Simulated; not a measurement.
# BeNaH (singlet): one geometry, many settings at distance Be1–H3 = 2.997 Å

Aim: run BeNaH (singlet) at one geometry under a spread of methods and options, and see what each costs and gives.

Computed with an electronic-structure code, Gaussian basis. Level: the settings change from run to run.

34 further runs of the same task are left out: 22 for a known fault of the program, 10 that didn't finish, 2 set aside as unsound or not needed. Runs told in other sessions of the task aren't counted.

### 1 What is computed

The geometry derives from a PBE0/def2-TZVP stationary point (not a proven minimum). One bond is set to the value named and the two fragments are kept rigid.

3 atoms, charge 0, spin multiplicity 1.

Atoms are counted from 1 here; the program's logs count them from 0.

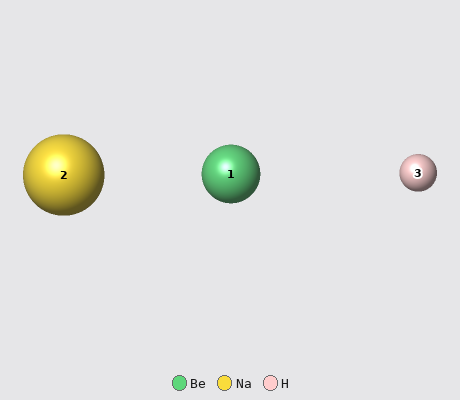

The geometry (beryllium green, sodium yellow, hydrogen pink); atoms are numbered from 1 in the order of the file.

### 2 CCSDT on RHF/cc-pVDZ

in.yaml reads:

```yaml
crystal:
  periodic: [false, false, false]
  atoms:
    - {symbol: Be, position_ang: [0.000000, 0.000000, 0.106533]}
    - {symbol: Na, position_ang: [0.000000, 0.000000, 2.783933]}
    - {symbol: H, position_ang: [0.000000, 0.000000, -2.890467]}
basis:
  gaussian: {orbitals: cc-pVDZ, fitting: {mean_field: def2-universal-jkfit}}
magnetization: {spin_polarized: false}
correlation: {method: ccsdt, electrons: outside_noble_gas}
accuracy: high
scf: {lower_state_search: full}
output: {forces: true}
```

Launch:

```
> dft run in.yaml --threads 1 --pin off --events-out ev --progress --plain --max-ram 2393MiB
```

The log of the run, cut to the lines that bear on the results:

```text
Functional definition: HF
  name "HF"
  cite "Fock, Z. Phys. 61, 126 (1930) doi:10.1007/BF01340294"
  parent pbe
[...]
181 factors; integrals over basis functions are off by at most 6.3e-1 eV
[...]
mean field -4813.53949724 eV, -176.8943137895 hartree, gradient 7.5e-9 eV, S^2 0.000000; 4 other end points of the search recorded, 0 dependent functions left out; unrestricted orbitals would lower it
determinant -4813.53949724 eV, -176.8943137895 hartree, with singles and doubles -4815.92766151 eV, -176.9820772074 hartree
determinant -4806.85079592 eV, -176.6485085496 hartree, with singles and doubles -4810.80184590 eV, -176.7937069581 hartree
6 core orbitals not correlated: weight in the atoms' cores, before any rotation towards them, 1.000 or more for the frozen orbitals, at most 0.000 for the correlated occupied ones
reference -4813.53949724 eV, -176.8943137895 hartree; 2, 2 occupied and 29, 29 virtual orbitals, 181 factors
second order -1.44854755 eV of doubles, -0.00000000 eV of singles
cycle   1  -1.85582710 eV  change   -4.1e-1 eV  update   1.2e-1
[...]
cycle  37  -2.53367913 eV  change   1.0e-10 eV  update  9.4e-11
[...]
Total energy: -4816.07317637 eV, -176.9874247799 hartree
Atom 0 at     0.000000     0.000000     0.106533 Å, force     0.000000     0.000000    -1.185254 eV/Å
Atom 1 at     0.000000     0.000000     2.783933 Å, force    -0.000000    -0.000000     0.232142 eV/Å
Atom 2 at     0.000000     0.000000    -2.890467 Å, force     0.000000     0.000000     0.953111 eV/Å
Dipole moment:     0.000000    -0.000000     1.702196 e Å
```

It took 3.1 s on 1 thread of Intel Xeon at 2.60GHz, shared host.

From the report: correlation -2.5337 eV; T1 0.112; largest double amplitude 0.14.

### 3 CASCI(2,2)/def2-SVP

in.yaml reads:

```yaml
crystal:
  periodic: [false, false, false]
  atoms:
    - {symbol: Be, position_ang: [0.000000, 0.000000, 0.106533]}
    - {symbol: Na, position_ang: [0.000000, 0.000000, 2.783933]}
    - {symbol: H, position_ang: [0.000000, 0.000000, -2.890467]}
basis:
  gaussian: {orbitals: def2-SVP}
hamiltonian: {pseudopotentials: {relativity: none}}
correlation: {active_space: {window: {electrons: 2, orbitals: 2}, fixed_orbitals: true}}
accuracy: high
```

The command is unchanged.

The log of the run:

```text
Functional definition: HF
  name "HF"
  cite "Fock, Z. Phys. 61, 126 (1930) doi:10.1007/BF01340294"
  parent pbe
  exchange = exact_x
  correlation = 0
526 factors; integrals over basis functions are off by at most 3.6e-9 eV
mean field evaluation 1: about -4809.6671 eV, gradient 1.1e1 eV
mean field evaluation 2: about -4809.6733 eV, gradient 1.1e1 eV
mean field evaluation 4: about -4811.4345 eV, gradient 1.5e0 eV
mean field evaluation 8: about -4811.4885 eV, gradient 2.8e-3 eV
mean field evaluation 16: about -4797.6455 eV, gradient 1.8e1 eV
mean field evaluation 32: about -4811.2569 eV, gradient 3.4e0 eV
mean field -4811.48848544 eV, -176.8189404960 hartree, gradient 1.2e-8 eV, S^2 0.000000; 1 other end points of the search recorded, 0 dependent functions left out
reference -4811.48848544 eV, -176.8189404960 hartree; 8, 8 occupied and 21, 21 virtual orbitals, 526 factors
state -4811.49945587 eV, -176.8193436518 hartree
Total energy: -4811.49945587 eV, -176.8193436518 hartree
```

Run time: 0.21 s. Hardware: 1 thread of Intel Xeon at 2.60GHz, shared host.

From the report: 4 determinants; active occupations 2.00, 0.00.

### 4 BCCD(T) on RHF/STO-3G

in.yaml reads:

```yaml
crystal:
  periodic: [false, false, false]
  atoms:
    - {symbol: Be, position_ang: [0.000000, 0.000000, 0.106533]}
    - {symbol: Na, position_ang: [0.000000, 0.000000, 2.783933]}
    - {symbol: H, position_ang: [0.000000, 0.000000, -2.890467]}
basis:
  gaussian: {orbitals: STO-3G}
magnetization: {spin_polarized: false}
hamiltonian: {pseudopotentials: {relativity: scalar}}
correlation: {method: bccd_t, electrons: all, diis_vectors: 12}
accuracy: high
scf: {lower_state_search: off}
output: {forces: true}
```

Same command.

The log of the run, cut to the lines that bear on the results:

```text
Functional definition: HF
  name "HF"
  cite "Fock, Z. Phys. 61, 126 (1930) doi:10.1007/BF01340294"
  parent pbe
[...]
235 factors; integrals over basis functions are off by at most 1.3e-8 eV
[...]
mean field -4754.48711678 eV, -174.7241788345 hartree, gradient 9.9e-8 eV, S^2 0.000000; 0 other end points of the search recorded, 0 dependent functions left out; unrestricted orbitals would lower it
reference -4754.48711678 eV, -174.7241788345 hartree; 8, 8 occupied and 7, 7 virtual orbitals, 235 factors
second order -2.91662071 eV of doubles, -0.00000000 eV of singles
cycle   1  -3.07469162 eV  change   -8.2e-1 eV  update   1.5e-1
[...]
cycle  26  -4.49471928 eV  change  -5.5e-11 eV  update  3.6e-10
perturbative correction -0.12007265 eV, -0.0044125885 hartree
WARN: these amplitudes may be one of several solutions (largest doubles amplitude 0.51, level shift 4.42 eV)
[...]
Total energy: -4759.10190871 eV, -174.8937693099 hartree
Relativity: scalar
Atom 0 at     0.000000     0.000000     0.106533 Å, force    -0.000000     0.000000     0.492584 eV/Å
Atom 1 at     0.000000     0.000000     2.783933 Å, force     0.000000    -0.000000    -1.548045 eV/Å
Atom 2 at     0.000000     0.000000    -2.890467 Å, force     0.000000     0.000000     1.055461 eV/Å
Dipole moment:    -0.000000     0.000000     2.021874 e Å
Checks for a lower state left out: starts, cluster_reference, orbital_swaps, neighbouring_geometries, increment
```

Wall time 0.39 s (1 thread of Intel Xeon at 2.60GHz, shared host).

From the report: correlation -4.6148 eV; largest double amplitude 0.51. The report flags that the cluster equations may have other roots.

### 5 CISDT/def2-SVP

in.yaml reads:

```yaml
crystal:
  periodic: [false, false, false]
  atoms:
    - {symbol: Be, position_ang: [0.000000, 0.000000, 0.106533]}
    - {symbol: Na, position_ang: [0.000000, 0.000000, 2.783933]}
    - {symbol: H, position_ang: [0.000000, 0.000000, -2.890467]}
basis:
  gaussian: {orbitals: def2-SVP, point_charges: [{charge: -1.00, position_ang: [4.520, 0.814, 0.408]}]}
correlation: {active_space: {ras: {orbitals: [2, 0, 21], electrons: 4, max_holes: 3, max_particles: 3}, fixed_orbitals: true}}
output: {forces: true}
```

Same command.

The log of the run, cut to the lines that bear on the results:

```text
Functional definition: HF
  name "HF"
  cite "Fock, Z. Phys. 61, 126 (1930) doi:10.1007/BF01340294"
  parent pbe
[...]
314 factors; integrals over basis functions are off by at most 2.2e-4 eV
[...]
mean field -4811.63356975 eV, -176.8242722458 hartree, gradient 2.9e-6 eV, S^2 0.000000; 2 other end points of the search recorded, 0 dependent functions left out
reference -4811.63356975 eV, -176.8242722458 hartree; 8, 8 occupied and 21, 21 virtual orbitals, 314 factors
state -4813.75066764 eV, -176.9020741584 hartree
[...]
Total energy: -4813.75066764 eV, -176.9020741584 hartree
Atom 0 at     0.000000     0.000000     0.106533 Å, force    -0.028524    -0.005137    -1.301325 eV/Å
Atom 1 at     0.000000     0.000000     2.783933 Å, force     0.193600     0.034865     0.204817 eV/Å
Atom 2 at     0.000000     0.000000    -2.890467 Å, force    -0.069050    -0.012435     0.942452 eV/Å
Dipole moment:     0.459900     0.082823     1.529415 e Å
```

Run time: 0.48 s. Hardware: 1 thread of Intel Xeon at 2.60GHz, shared host.

From the report: 19,909 determinants.

### 6 CCSD(T)/6-31G*

in.yaml reads:

```yaml
crystal:
  periodic: [false, false, false]
  atoms:
    - {symbol: Be, position_ang: [0.000000, 0.000000, 0.106533]}
    - {symbol: Na, position_ang: [0.000000, 0.000000, 2.783933]}
    - {symbol: H, position_ang: [0.000000, 0.000000, -2.890467]}
basis:
  gaussian: {orbitals: "6-31G*"}
magnetization: {spin_polarized: false}
hamiltonian: {xc: {name: PBE0}}
correlation: {method: ccsd_t, electrons: valence}
accuracy: high
output: {forces: true}
```

Same command.

The log of the run, cut to the lines that bear on the results:

```text
Functional definition: PBE0
  name "PBE0"
  cite "Adamo & Barone, J. Chem. Phys. 110, 6158 (1999) doi:10.1063/1.478522"
  cite "Perdew, Burke & Ernzerhof, Phys. Rev. Lett. 77, 3865 (1996) doi:10.1103/PhysRevLett.77.3865"
  parent pbe
[...]
639 factors; integrals over basis functions are off by at most 3.8e-9 eV
[...]
mean field -4824.97540578 eV, -177.3145756767 hartree, gradient 6.5e-9 eV, S^2 0.000000; 2 other end points of the search recorded, 0 dependent functions left out; unrestricted orbitals would lower it
[...]
unrestricted determinant -4813.96889607 eV, -176.9100939052 hartree, S^2 1.0505
1 core orbitals not correlated: weight in the atoms' cores, before any rotation towards them, 1.000 or more for the frozen orbitals, at most 0.000 for the correlated occupied ones
reference -4812.68301984 eV, -176.8628388255 hartree; 7, 7 occupied and 28, 28 virtual orbitals, 639 factors
second order -1.81004294 eV of doubles, -0.17115459 eV of singles
cycle   1  -2.21734976 eV  change   -2.5e-1 eV  update   1.5e-1
[...]
cycle  33  -2.79914382 eV  change   6.1e-10 eV  update  7.4e-10
perturbative correction -0.14158980 eV, -0.0052033290 hartree
[...]
Total energy: -4815.62375346 eV, -176.9709087927 hartree
Atom 0 at     0.000000     0.000000     0.106533 Å, force     0.000000    -0.000000    -0.987692 eV/Å
Atom 1 at     0.000000     0.000000     2.783933 Å, force     0.000000    -0.000000     0.220736 eV/Å
Atom 2 at     0.000000     0.000000    -2.890467 Å, force     0.000000     0.000000     0.766955 eV/Å
Dipole moment:     0.000000     0.000000     1.158067 e Å
```

Run time: 6.5 s. Hardware: 1 thread of Intel Xeon at 2.60GHz, shared host.

From the report: correlation -2.9407 eV; T1 0.028; largest double amplitude 0.19. The orbitals are Kohn-Sham ones, so correlation energy and T1 don't compare with those on Hartree-Fock orbitals.

### 7 BCCD/cc-pVTZ

in.yaml reads:

```yaml
crystal:
  periodic: [false, false, false]
  atoms:
    - {symbol: Be, position_ang: [0.000000, 0.000000, 0.106533]}
    - {symbol: Na, position_ang: [0.000000, 0.000000, 2.783933]}
    - {symbol: H, position_ang: [0.000000, 0.000000, -2.890467]}
basis:
  gaussian: {orbitals: cc-pVTZ}
magnetization: {spin_polarized: false}
hamiltonian: {xc: {name: r2SCAN}}
correlation: {method: bccd, electrons: outside_noble_gas}
scf: {lower_state_search: off}
```

The command is unchanged.

The log of the run, cut to the lines that bear on the results:

```text
Functional definition: r2SCAN
  name "r2SCAN"
  cite "Furness, Kaplan, Ning, Perdew & Sun, J. Phys. Chem. Lett. 11, 8208 (2020) doi:10.1021/acs.jpclett.0c02405"
  cite "Furness, Kaplan, Ning, Perdew & Sun, J. Phys. Chem. Lett. 11, 9248 (2020) doi:10.1021/acs.jpclett.0c03077"
  parent r2scan
[...]
439 factors; integrals over basis functions are off by at most 1.6e-3 eV
[...]
mean field -4828.09680051 eV, -177.4292848172 hartree, gradient 6.7e-6 eV, S^2 0.000000; 0 other end points of the search recorded, 0 dependent functions left out
6 core orbitals not correlated: weight in the atoms' cores, before any rotation towards them, 1.000 or more for the frozen orbitals, at most 0.000 for the correlated occupied ones
reference -4813.51795731 eV, -176.8935222115 hartree; 2, 2 occupied and 70, 70 virtual orbitals, 439 factors
second order -1.95962144 eV of doubles, -0.16204622 eV of singles
cycle   1  -2.32949322 eV  change   -2.2e-1 eV  update   1.3e-1
[...]
cycle  17  -2.73798943 eV  change    9.2e-7 eV  update   3.4e-6
Total energy: -4816.25594674 eV, -176.9941414672 hartree
Checks for a lower state left out: stability, starts, cluster_reference, orbital_swaps, neighbouring_geometries, increment
```

Wall time 2.1 s (1 thread of Intel Xeon at 2.60GHz, shared host).

From the report: correlation -2.7380 eV; largest double amplitude 0.13.

### 8 BCCD on RHF/6-31G*

in.yaml, as its differences from that of step 7:

```diff
@@ -7,6 +7,5 @@
 basis:
-  gaussian: {orbitals: cc-pVTZ}
+  gaussian: {orbitals: "6-31G*"}
 magnetization: {spin_polarized: false}
-hamiltonian: {xc: {name: r2SCAN}}
 correlation: {method: bccd, electrons: outside_noble_gas}
-scf: {lower_state_search: off}
+scf: {lower_state_search: full}
```

Same command.

The log of the run, cut to the lines that bear on the results:

```text
Functional definition: HF
  name "HF"
  cite "Fock, Z. Phys. 61, 126 (1930) doi:10.1007/BF01340294"
  parent pbe
[...]
330 factors; integrals over basis functions are off by at most 8.8e-4 eV
[...]
mean field -4812.90774275 eV, -176.8710972402 hartree, gradient 2.7e-6 eV, S^2 0.000000; 6 other end points of the search recorded, 0 dependent functions left out; unrestricted orbitals would lower it
determinant -4812.90774275 eV, -176.8710972402 hartree, with singles and doubles -4815.32976423 eV, -176.9601048876 hartree
determinant -4806.24879535 eV, -176.6263854368 hartree, with singles and doubles -4810.28012714 eV, -176.7745341475 hartree
[...]
unrestricted determinant -4813.96887587 eV, -176.9100931630 hartree, S^2 1.0505
6 core orbitals not correlated: weight in the atoms' cores, before any rotation towards them, 1.000 or more for the frozen orbitals, at most 0.000 for the correlated occupied ones
reference -4812.90774275 eV, -176.8710972402 hartree; 2, 2 occupied and 28, 28 virtual orbitals, 330 factors
second order -1.34525553 eV of doubles, -0.00000000 eV of singles
cycle   1  -2.45903140 eV  change   -8.8e-2 eV  update   9.3e-2
[...]
cycle  17  -2.41511577 eV  change   -1.3e-6 eV  update   1.6e-6
Total energy: -4815.32285852 eV, -176.9598511076 hartree
```

Wall time 0.93 s (1 thread of Intel Xeon at 2.60GHz, shared host).

From the report: correlation -2.4151 eV; largest double amplitude 0.21.

### 9 CCSDT on UHF/def2-SVP

in.yaml reads:

```yaml
crystal:
  periodic: [false, false, false]
  atoms:
    - {symbol: Be, position_ang: [0.000000, 0.000000, 0.106533]}
    - {symbol: Na, position_ang: [0.000000, 0.000000, 2.783933]}
    - {symbol: H, position_ang: [0.000000, 0.000000, -2.890467]}
basis:
  gaussian: {orbitals: def2-SVP}
magnetization: {spin_polarized: true, initial_magnetization: 0}
correlation: {method: ccsdt, electrons: valence}
accuracy: high
```

Same command.

The log of the run, cut to the lines that bear on the results:

```text
Functional definition: HF
  name "HF"
  cite "Fock, Z. Phys. 61, 126 (1930) doi:10.1007/BF01340294"
  parent pbe
[...]
526 factors; integrals over basis functions are off by at most 3.6e-9 eV
[...]
mean field -4812.29622191 eV, -176.8486242635 hartree, gradient 2.2e-8 eV, S^2 0.973102; 18 other end points of the search recorded, 0 dependent functions left out
determinant -4812.29622191 eV, -176.8486242635 hartree, with singles and doubles -4813.57648464 eV, -176.8956730512 hartree
determinant -4811.34833335 eV, -176.8137900014 hartree, with singles and doubles -4812.36468716 eV, -176.8511403153 hartree
determinant -4810.73169446 eV, -176.7911289404 hartree, with singles and doubles -4812.20446671 eV, -176.8452523222 hartree
determinant -4809.38763328 eV, -176.7417356029 hartree, with singles and doubles -4810.29151936 eV, -176.7749528038 hartree
[...]
determinant -4811.34833335 eV, -176.8137900014 hartree, with singles and doubles -4812.36639997 eV, -176.8512032599 hartree
determinant -4810.73169446 eV, -176.7911289404 hartree, with singles and doubles -4812.18737105 eV, -176.8446240685 hartree
determinant -4809.38763328 eV, -176.7417356029 hartree, with singles and doubles -4810.14218550 eV, -176.7694648855 hartree
determinant -4811.48848544 eV, -176.8189404960 hartree, with singles and doubles -4813.69465201 eV, -176.9000156218 hartree
1 core orbitals not correlated: weight in the atoms' cores, before any rotation towards them, 1.000 or more for the frozen orbitals, at most 0.000 for the correlated occupied ones
reference -4812.29622191 eV, -176.8486242635 hartree; 7, 7 occupied and 21, 21 virtual orbitals, 526 factors
second order -0.67175256 eV of doubles, -0.00000000 eV of singles
cycle   1  -0.92449715 eV  change   -2.5e-1 eV  update   8.2e-2
[...]
cycle  53  -1.53416081 eV  change   1.8e-10 eV  update  8.5e-10
Total energy: -4813.83038271 eV, -176.9050036332 hartree
```

Run time: 15 s. Hardware: 1 thread of Intel Xeon at 2.60GHz, shared host.

From the report: ⟨S²⟩ of the determinant 0.973 (pure singlet: 0.00); correlation -1.5342 eV; T1 0.091; largest double amplitude 0.27. The determinant of CCSDT (⟨S²⟩ 0.97) is far from a pure spin state, so its energy mixes those of several spin states; high orders of coupled cluster remove much of that, low ones don't.

### 10 CCSD on RHF/cc-pVDZ

in.yaml reads:

```yaml
crystal:
  periodic: [false, false, false]
  atoms:
    - {symbol: Be, position_ang: [0.000000, 0.000000, 0.106533]}
    - {symbol: Na, position_ang: [0.000000, 0.000000, 2.783933]}
    - {symbol: H, position_ang: [0.000000, 0.000000, -2.890467]}
basis:
  gaussian: {orbitals: cc-pVDZ}
magnetization: {spin_polarized: false}
correlation: {method: ccsd, electrons: outside_noble_gas}
```

Launched as before.

The log of the run, cut to the lines that bear on the results:

```text
Functional definition: HF
  name "HF"
  cite "Fock, Z. Phys. 61, 126 (1930) doi:10.1007/BF01340294"
  parent pbe
[...]
339 factors; integrals over basis functions are off by at most 6.3e-4 eV
[...]
mean field -4813.53850363 eV, -176.8942772747 hartree, gradient 8.6e-7 eV, S^2 0.000000; 4 other end points of the search recorded, 0 dependent functions left out; unrestricted orbitals would lower it
[...]
determinant -4813.53850363 eV, -176.8942772747 hartree, with singles and doubles -4815.91988237 eV, -176.9817913292 hartree
determinant -4806.84854665 eV, -176.6484258903 hartree, with singles and doubles -4810.82290859 eV, -176.7944809979 hartree
6 core orbitals not correlated: weight in the atoms' cores, before any rotation towards them, 1.000 or more for the frozen orbitals, at most 0.000 for the correlated occupied ones
reference -4813.53850363 eV, -176.8942772747 hartree; 2, 2 occupied and 29, 29 virtual orbitals, 339 factors
second order -1.45510017 eV of doubles, -0.00000000 eV of singles
cycle   1  -2.36746578 eV  change   -6.9e-3 eV  update   2.7e-2
[...]
cycle  15  -2.38785134 eV  change    7.8e-7 eV  update   1.6e-6
Total energy: -4815.92635497 eV, -176.9820291930 hartree
```

Run time: 0.57 s. Hardware: 1 thread of Intel Xeon at 2.60GHz, shared host.

From the report: correlation -2.3879 eV; T1 0.099; largest double amplitude 0.11.

### 11 All runs side by side

Where basis and cores are those of an earlier FCI/cc-pVTZ run (-4816.4589 eV), and the records show the same count of frozen orbitals and kind of state, the miss against it is given; a blank cell means that this couldn't be shown. † marks a result that the program doubts.

```
                                   level         correlated  functions  energy (eV)  from FCI (meV)    time
                    CCSDT on RHF/cc-pVDZ  outside noble gas         37   -4816.0732                   3.1 s
                     CASCI(2,2)/def2-SVP                            29   -4811.4995                  0.21 s
BCCD(T) on RHF/STO-3G (relativity set) †                all         15   -4759.1019                  0.39 s
  CISDT/def2-SVP (beside a point charge)  outside noble gas         29   -4813.7507                  0.48 s
       CCSD(T)/6-31G* (on PBE0 orbitals)            valence         36   -4815.6238                   6.5 s
       BCCD/cc-pVTZ (on r2SCAN orbitals)  outside noble gas         78   -4816.2559           202.9   2.1 s
                      BCCD on RHF/6-31G*  outside noble gas         36   -4815.3229                  0.93 s
                   CCSDT on UHF/def2-SVP            valence         29   -4813.8304                    15 s
                     CCSD on RHF/cc-pVDZ  outside noble gas         37   -4815.9264                  0.57 s
```

### 12 Outcome

| quantity | value |
| --- | --- |
| runs | 9 |
| quickest | CASCI(2,2)/def2-SVP, 0.21 s |
| slowest | CCSDT on UHF/def2-SVP, 15 s |

**Reading.** Total energies in different bases, with other cores or another treatment of relativity can't be set against each other. CCSDT on UHF/def2-SVP took 71 times as long as CASCI(2,2)/def2-SVP; the jobs differ in more than the method. Cores frozen from Kohn-Sham orbitals shift the total energy.
